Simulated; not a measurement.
**MnGeO3: the g tensor from first principles**

Wanted: g, the zero-field splitting and the hyperfine couplings of MnGeO3.

Calculated with an electronic-structure code; DFT, PBE+U, plane-wave PAW, PAW set soft_2, collinear spin, scalar-relativistic.

## (1) The structure

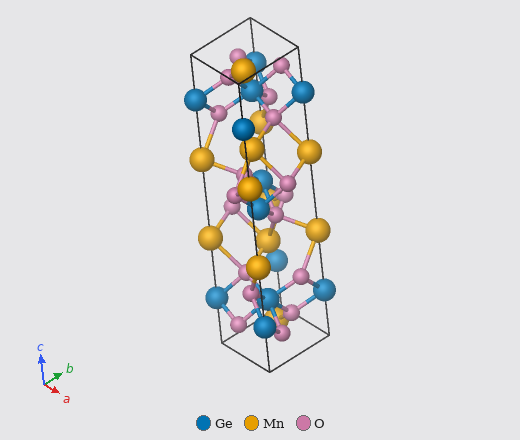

The cell as given, slightly off an axis (germanium blue, manganese orange, oxygen pink). This picture shows the conventional cell, with its axes. Bonds to atoms that aren't drawn are left out. Some periodic images of atoms are drawn too.

As a file:

```cif
data_structure
_symmetry_space_group_name_H-M 'R-3:H'
_symmetry_Int_Tables_number 148
_cell_length_a 5.0148
_cell_length_b 5.0148
_cell_length_c 14.3240
_cell_angle_alpha 90.000
_cell_angle_beta 90.000
_cell_angle_gamma 120.000
_cell_volume 311.96
loop_
_atom_site_label
_atom_site_type_symbol
_atom_site_symmetry_multiplicity
_atom_site_Wyckoff_symbol
_atom_site_fract_x
_atom_site_fract_y
_atom_site_fract_z
_atom_site_occupancy
Ge1 Ge 6 c 0.00000 0.00000 0.15687 1
Mn1 Mn 6 c 0.33333 0.66667 0.03055 1
O1 O 18 f 0.31920 0.28250 0.24070 1
```

The structure is an entry of the Crystallography Open Database.

The 2 Mn moments of the cell that is run start parallel. In a paramagnet exchange averages the ions' tensors into one line, which the cell's tensor stands for; it tells nothing where the spins pair up instead.

## (2) Ground state and spin-orbit pass

One collinear run gives the spin density, also at the nuclei; a second pass then couples the two spin channels by spin-orbit coupling for several directions of the moment, which gives orbital moments and direction energies. U = 4 eV on Mn is meant to offset the tendency of semilocal functionals to spread the spin.

File input.yaml:

```yaml
crystal:
  lattice:
    - [2.5074012568, 1.4476487906, 4.77467]
    - [-2.5074012568, 1.4476487906, 4.77467]
    - [0.0, -2.8952975812, 4.77467]
  atoms:
    - { symbol: Ge, position: [0.84313, 0.84313, 0.84313] }
    - { symbol: Ge, position: [0.15687, 0.15687, 0.15687] }
    - { symbol: Mn, position: [0.63612, 0.63612, 0.63612], spin: 5.0 }
    - { symbol: Mn, position: [0.36388, 0.36388, 0.36388], spin: 5.0 }
    - { symbol: O, position: [0.0418, 0.796, 0.4401] }
    - { symbol: O, position: [0.796, 0.4401, 0.0418] }
    - { symbol: O, position: [0.4401, 0.0418, 0.796] }
    - { symbol: O, position: [0.9582, 0.204, 0.5599] }
    - { symbol: O, position: [0.204, 0.5599, 0.9582] }
    - { symbol: O, position: [0.5599, 0.9582, 0.204] }
magnetization:
  spin_polarized: true
kpoints:
  mp_grid: { grid: [4, 4, 4] }
scf:
  lower_state_search: "off"
  occupations: { method: fermi_dirac, width: 0.01 }
hamiltonian:
  xc: pbe
  hubbard: [{ species: Mn, l: d, u_eff: 4 }]
output:
  efg:
    contact_densities: true
    quadrupole_moments_barn: { Ge: -0.196, Mn: 0.33, O: -0.02558 }
  forces: true
  eigenstates:
    nscf_kmesh: { grid: [4, 4, 4] }
    top_band: c55
    magnetocrystalline_anisotropy:
      directions:
# [... lines on directions and stored grids left out ...]
```

The run is started by

```bash
dft run input.yaml --threads 2 --pin off --max-ram 5120MiB --backend cpu --events-out ev --progress --plain --runs-dir out
```

Numbers of over 12 decimals in the logs are rounded to 6 here.

Output:

```text
[...]
Engine: dft, aarch64-unknown-linux-gnu
Pseudopotentials: kind: paw
Pseudopotential: Ge, paw, valence charge 14, recommended cutoff 420 eV (normal), Ge.paw
Pseudopotential: Mn, paw, valence charge 15, recommended cutoff 420 eV (normal), Mn.paw
Pseudopotential: O, paw, valence charge 6, recommended cutoff 420 eV (normal), O.paw
Functional definition: PBE
  parameter kappa = 0.804
  parameter beta = 0.066725
  exchange = pbe_x(kappa = kappa, mu = beta*pi^2/3)
  correlation = pbe_c(beta = beta)
Crystal: 10 atoms, lattice volume = 103.988 Å³
Basis set: ecut = 420 eV, 2085 PW (Γ), exchange–correlation on 80×80×80 points (8 copies of the dense FFT grid, shifted against one another)
Bands: 63, of which v1, the nominal top of the filled ones, is band 47 counted from 1 (46 counted from 0)
Symmetry: 6 space group operations
Space group: R-3 (ITA 148), of the structure as read, at distance tolerance 4.7e-5 Å
Magnetic group: BNS 148.17 (UNI 1247), of the structure as read, at distance tolerance 4.7e-5 Å
k-points: 14 of 64
Non-local potential: Ge, projectors of the file, l = 0: 2, l = 1: 2, l = 2: 3, l = 3: 1
Non-local potential: Mn, projectors of the file, l = 0: 3, l = 1: 2, l = 2: 3, l = 3: 1
Non-local potential: O, projectors of the file, l = 0: 2, l = 1: 2, l = 2: 1
PAW form: soft (Blöchl's): semilocal exchange-correlation on the pseudo side does not see the compensation charge
PAW one-centre angular grid: Ge, 590 points (default); XC on 64 Gauss nodes
PAW one-centre angular grid: Mn, 590 points (default); XC on 64 Gauss nodes
PAW one-centre angular grid: O, 110 points (default); XC on 64 Gauss nodes
Initial density: superposition of atomic densities (chi_scale 0.1, normalization cell, long waves kept (reshape's long-wave potential 0.11 eV rms))
Starting moments: Σ|m| = 10 μB on 2 of 10 sites
Initial wavefunctions: pseudopotential atomic-orbital guess
Functional: x = pbe(κ = 0.804, μ = 0.219515), c = pbe(β = 0.066725)
SCF iter   1: F=—  HF=-19798.009881 eV  |F-HF|=—  |Δ(HF+E_count)|=         —  Δρ=8.59e-2 (↑8.59e-2 ↓8.30e-2)  dr2=2.94e1  dr2_m=3.44e-1  M=10.000 μB ∫|m|=10.000 μB  β_m=0.30  ethr=3.10e-3  ⟨swp⟩=6.1  Hψ=6062  notcnv=0  defer=5
preconditioner: auto → Resta (q_TF=auto, 2.683 Å⁻¹)  ε∞=4.3  [insulator: Δε(μ)=0.925 eV  Ē_g=17.828 eV  σ=0.010 eV  W_gap=1.00  n_scr=34 (ndim 8)  ℏωp=32.2 eV  f_vac=0.004  D(μ)=0.00/eV (n_scr^D=0)  ε∞_Penn≈4.3]
spin=Collinear: Resta preconditioning applied to the charge; magnetization (m = ρ↑ − ρ↓) channel mixes plain (no charge-response kernel on spin).
SCF iter   2: F=—  HF=-19792.482531 eV  |F-HF|=—  |Δ(HF+E_count)|=    5.53e0  Δρ=4.02e-2 (↑4.02e-2 ↓3.02e-2)  dr2=5.24e0  dr2_m=7.16e-2  M=10.000 μB ∫|m|=10.000 μB  β_m=0.30  ethr=3.10e-3  ⟨swp⟩=2.9  Hψ=3754  notcnv=0  defer=227
Mixer restart at iter 2: flushing history
spin-set hold released at iteration 2 (the charge has settled, or the pull on large starting moments outlasts its swing): the magnetisation degrees of freedom join the quasi-Newton model from the next iteration; the mixer history was flushed
SCF iter   3: F=—  HF=-19791.553608 eV  |F-HF|=—  |Δ(HF+E_count)|=   9.29e-1  Δρ=2.40e-2 (↑2.40e-2 ↓2.11e-2)  dr2=2.09e0  dr2_m=1.75e-2  M=10.000 μB ∫|m|=10.001 μB  β_m=0.54  ethr=3.10e-3  ⟨swp⟩=2.5  Hψ=2092  notcnv=0  defer=225
SCF iter   4: F=—  HF=-19791.054501 eV  |F-HF|=—  |Δ(HF+E_count)|=   4.99e-1  Δρ=6.25e-3 (↑6.04e-3 ↓6.25e-3)  dr2=1.14e-1  dr2_m=1.07e-3  M=10.000 μB ∫|m|=10.004 μB  β_m=0.63  ethr=2.23e-3  ⟨swp⟩=3.1  Hψ=3165  notcnv=0  defer=190
SCF iter   5: F=—  HF=-19791.080009 eV  |F-HF|=—  |Δ(HF+E_count)|=   2.55e-2  Δρ=2.98e-3 (↑2.98e-3 ↓2.27e-3)  dr2=1.98e-2  dr2_m=8.80e-4  M=10.000 μB ∫|m|=10.006 μB  β_m=0.75  ethr=1.22e-4  ⟨swp⟩=2.6  Hψ=3044  notcnv=0  defer=190
SCF iter   6: F=—  HF=-19791.086080 eV  |F-HF|=—  |Δ(HF+E_count)|=   6.07e-3  Δρ=1.22e-3 (↑1.22e-3 ↓9.58e-4)  dr2=3.24e-3  dr2_m=4.46e-5  M=10.000 μB ∫|m|=10.006 μB  β_m=0.72  ethr=2.11e-5  ⟨swp⟩=2.9  Hψ=2809  notcnv=0  defer=190
SCF iter   7: F=—  HF=-19791.086439 eV  |F-HF|=—  |Δ(HF+E_count)|=   3.59e-4  Δρ=3.50e-4 (↑3.50e-4 ↓2.41e-4)  dr2=2.63e-4  dr2_m=2.74e-5  M=10.000 μB ∫|m|=10.006 μB  β_m=0.86  ethr=3.44e-6  ⟨swp⟩=2.0  Hψ=2574  notcnv=0  defer=190
SCF iter   8: F=—  HF=-19791.086783 eV  |F-HF|=—  |Δ(HF+E_count)|=   3.44e-4  Δρ=1.16e-4 (↑1.11e-4 ↓1.16e-4)  dr2=5.42e-5  dr2_m=1.82e-7  M=10.000 μB ∫|m|=10.006 μB  β_m=0.76  ethr=2.80e-7  ⟨swp⟩=2.0  Hψ=2924  notcnv=0  defer=190
SCF iter   9: F=—  HF=-19791.086793 eV  |F-HF|=—  |Δ(HF+E_count)|=   9.95e-6  Δρ=5.47e-5 (↑5.47e-5 ↓4.73e-5)  dr2=3.81e-6  dr2_m=1.69e-6  M=10.000 μB ∫|m|=10.006 μB  β_m=0.88  ethr=5.77e-8  ⟨swp⟩=2.0  Hψ=2998  notcnv=0  defer=190
SCF iter  10: F=—  HF=-19791.086799 eV  |F-HF|=—  |Δ(HF+E_count)|=   6.18e-6  Δρ=1.18e-5 (↑1.07e-5 ↓1.18e-5)  dr2=4.36e-7  dr2_m=3.34e-8  M=10.000 μB ∫|m|=10.006 μB  β_m=0.88  ethr=4.05e-9  ⟨swp⟩=2.0  Hψ=2655  notcnv=0  defer=190
SCF iter  11: F=-19791.086800 eV  HF=-19791.086800 eV  |F-HF|=5.70e-8  |Δ(HF+E_count)|=   7.51e-7  Δρ=4.68e-6 (↑4.68e-6 ↓3.28e-6)  dr2=3.90e-8  dr2_m=6.43e-9  M=10.000 μB ∫|m|=10.006 μB  ethr=1.06e-10  ⟨swp⟩=15.0  Hψ=12740  notcnv=0
SCF 1 converged in 11 iterations: F = -19791.086800 eV  dr2 = 3.90e-8
  greatest PAW one-centre occupation: 1.004 electrons in one spin orbital (limit 2), on the Mn atom at site 3 (counted from 0), in its partial waves of l = 1
NSCF: frozen V_eff on 14 k-points
Magnetocrystalline anisotropy: 0 of 14 k-points coupled
Magnetocrystalline anisotropy: 14 of 14 k-points coupled
SCF converged after 11 iterations
Magnetization: 10.0000 μB (52.0000 up, 42.0000 down)
Absolute magnetization: 10.0044 μB (∫|ρ↑−ρ↓|, with the PAW one-centre terms)
Spin contamination: 0.0117 ħ² per cell (⟨S²⟩ above its minimum at these occupations)
Per-site moments (μB) at R_I (Å): [(0.011898, 0.772119), (0.011898, 0.772119), (4.146175, 0.862398), (4.146175, 0.862398), (0.046907, 0.772119), (0.046907, 0.772119), (0.046907, 0.772119), (0.046907, 0.772119), (0.046907, 0.772119), (0.046907, 0.772119)]
Free energy (F): -19791.086800 eV
Harris-Foulkes:  -19791.086800 eV  (|F-HF|=5.70e-8)
Internal energy: -19791.086800 eV  (E = F + TS)
E sigma→0 (E₀):  -19791.086800 eV
Fermi energy:    11.414726 eV
[...]
--- Forces (eV/Å), atoms counted from 1 ---
  atom   1  Ge     0.00000000    -0.00000000     0.02873007
  atom   2  Ge    -0.00000000     0.00000000    -0.02873007
  atom   3  Mn     0.00000000    -0.00000000    -0.13449876
  atom   4  Mn    -0.00000000     0.00000000     0.13449876
  atom   5  O      0.17126587     0.02793786    -0.33029403
  atom   6  O     -0.06143804    -0.16228952    -0.33029403
  atom   7  O     -0.10982783     0.13435166    -0.33029403
  atom   8  O     -0.17126587    -0.02793786     0.33029403
  atom   9  O      0.06143804     0.16228952     0.33029403
  atom  10  O      0.10982783    -0.13435166     0.33029403
  max |Σ_I F_I| component: 5.55e-17 eV/Å
--- PAW observables at the nuclei: V_zz in 10²¹ V/m², potentials from the cell's mean, atoms counted from 1 ---
  atom   1  Ge V_zz =    +1.565776   η = 0.0000   by run symmetry: allowed   C_q = -7.4206 MHz
            electrostatic potential = -4323.353170 V   contact ρ = 210207.416801 e/Å³   contact ρ_s (e/Å³): all electrons +2.202355, valence +2.162318
  atom   2  Ge V_zz =    +1.565776   η = 0.0000   by run symmetry: allowed   C_q = -7.4206 MHz
            electrostatic potential = -4323.353170 V   contact ρ = 210207.416801 e/Å³   contact ρ_s (e/Å³): all electrons +2.202355, valence +2.162318
  atom   3  Mn V_zz =    +1.421965   η = 0.0000   by run symmetry: allowed   C_q = +11.3464 MHz
            electrostatic potential = -3031.254034 V   contact ρ = 87778.652992 e/Å³   contact ρ_s (e/Å³): all electrons -4.367109, valence +5.337197
  atom   4  Mn V_zz =    +1.421965   η = 0.0000   by run symmetry: allowed   C_q = +11.3464 MHz
            electrostatic potential = -3031.254034 V   contact ρ = 87778.652992 e/Å³   contact ρ_s (e/Å³): all electrons -4.367109, valence +5.337197
[...]
atom   9  O  V_zz =    -6.991150   η = 0.6647   by run symmetry: allowed   C_q = +4.3242 MHz
            electrostatic potential = -625.941358 V   contact ρ = 2157.094591 e/Å³   contact ρ_s (e/Å³): all electrons +0.829091, valence +0.884671
  atom  10  O  V_zz =    -6.991150   η = 0.6647   by run symmetry: allowed   C_q = +4.3242 MHz
            electrostatic potential = -625.941358 V   contact ρ = 2157.094591 e/Å³   contact ρ_s (e/Å³): all electrons +0.829091, valence +0.884671
--- Band table (eV; the first three rows and the last of 28) ---
[...]
Occupation matrices written to <dir>
```

It took 1.9 min on 2 threads of Arm Neoverse V2, shared host; peak memory 0.63 GiB.

The cell carries 10.00 μB, S = 5/2 on each ion. Mn (atom 3) has 6 O at 2.09 to 2.33 Å round it and 4.15 μB in its sphere.

From the anisotropy table, summed over the spheres:

```tsv
direction	energy (meV)	orbital moment (μB)	on atom 4 (μB)
[1 0 0]	0.0000	-0.0010	-0.0002
[0 1 0]	0.0000	-0.0010	-0.0002
[0 0 1]	0.0259	-0.0016	-0.0005
[1 1 0]	0.0000	-0.0010	-0.0002
[1 0 1]	0.0130	-0.0013	-0.0004
[0 1 1]	0.0131	-0.0013	-0.0004
[1 1 1]	0.0088	-0.0012	-0.0003
```

With g(n) = 2.0023 + L(n)/S, L and S summed over the cell's ions (S = 5), fitted to a symmetric tensor and averaged over the point group, the principal values are:

g = 2.0021, isotropic.

The direction energies per ion, fitted to a tensor and divided by S(S − 1/2), give D = +627 MHz.

Isotropic hyperfine couplings from the spin density at the nuclei:

```tsv
atom	nucleus	atoms with this value	A_iso (MHz)
3	⁵⁵Mn	2	-142.9
5	¹⁷O	6	-14.9
1	⁷³Ge	2	-10.2
```

The ion's own value rests on core polarisation and comes out too small in this program at this level.

## (3) Levels and settings side by side

No level is known beforehand to be right for these quantities, so the functional, U and numerical settings are varied. All functionals run on PAW datasets made for PBE.

Times are on 2 threads of Arm Neoverse V2, shared host.

```tsv
run	mesh	time	moment (μB)	g₁	g₂	g₃	D (MHz)	A_iso ⁵⁵Mn (MHz)	A_iso ¹⁷O (MHz)
PBE+U Mn 4 eV	4×4×4	1.9 min	5.00	2.0020	2.0021	2.0021	627	-142.9	-14.9
PBE	4×4×4	1.8 min	5.00	2.0023	2.0025	2.0025	941	-143.0	-18.9
PBE+U Mn 2 eV	4×4×4	1.8 min	5.00	2.0022	2.0023	2.0023	755	-143.3	-16.7
r2SCAN	4×4×4	53 s	5.00	2.0020	2.0021	2.0021	185	-129.5	-19.4
PBE+U Mn 4 eV, smearing 0.05 eV	4×4×4	1.8 min	5.00	2.0020	2.0021	2.0021	627	-142.9	-14.9
```

## (4) A poor choice and what it does

One setting is now spoilt on purpose, to see whether the program objects and how far the results move.

input.yaml, as its differences from that of step 2:

```diff
@@ -26,2 +26,3 @@
   hubbard: [{ species: Mn, l: d, u_eff: 4 }]
+  pseudopotentials: { kind: nc }
 output:
```

Output:

```text
Error: 2 input errors — fix all and re-run
```

Wall time 0.02 s (2 threads); peak memory 0.032 GiB.

The program refused the input. The fault: these files carry no all-electron waves for contact densities or the pass. The fix: use PAW datasets.

## (5) Results

| Property | Result |
| --- | --- |
| spin | S = 5/2 on Mn (as for Mn²⁺ high-spin d⁵), 6 O at 2.09 to 2.33 Å |
| g | 2.0021 (mean; the three values lie within 0.0002) |
| D | +627 MHz |
| A_iso on Mn, atom 3 | -142.9 MHz (⁵⁵Mn) |
| A_iso on O, atom 5 | -14.9 MHz (¹⁷O) |
| A_iso on Ge, atom 1 | -10.2 MHz (⁷³Ge) |

What this shows: As a paramagnet of local spins, MnGeO3 has S = 5/2 on each ion and g = 2.0021 (mean; the three values lie within 0.0002), with D = +627 MHz (PBE+U Mn 4 eV); the run puts the contact coupling on Mn at -143 MHz. The shift from the free-electron value is small, as for a half-filled shell without orbital momentum. D > 0: the spin prefers the plane across the main axis. The mean g shift is +0.000 at U = 0 eV, -0.000 at U = 2 eV and -0.000 at U = 4 eV. The run with smearing 0.05 eV moves g by less than 0.0001. Over the levels the principal g values move by up to 0.0004. Over the levels whose D holds up it spans +185 MHz to +941 MHz. Orbital moments are counted in the atomic spheres alone. The contact coupling of a d ion comes from core polarisation, which the runs underestimate, at times by more than half, by the functional and perhaps by the program's treatment of the core; the orbital part of the hyperfine coupling isn't included. The parallel pattern is a device, not a claim about the crystal's order. In it the couplings also hold the fields sent by neighbouring ions, which cancel in part in other patterns, so they aren't those of a dilute ion. In a concentrated magnet the direction energies also hold anisotropic exchange, and the dipolar anisotropy, which can be as large as this, is left out, so the crystal's easy axis can differ.

[Logs are printed without paths, hosts, clocks, repeated set-up lines and the standing remarks that a program may print on its own settings, such as how far it seeks lower states.]

[Hosts, paths, dates, database ids (printed as entryN), source tags and the programs' standing remarks are cut or masked in the printed files.]

[A later check with an all-electron program, on Mn²⁺ in one crystal, gave about the same coupling, so for Mn the shortfall against experiment is probably not the program's treatment of the core; other ions were not checked so.]
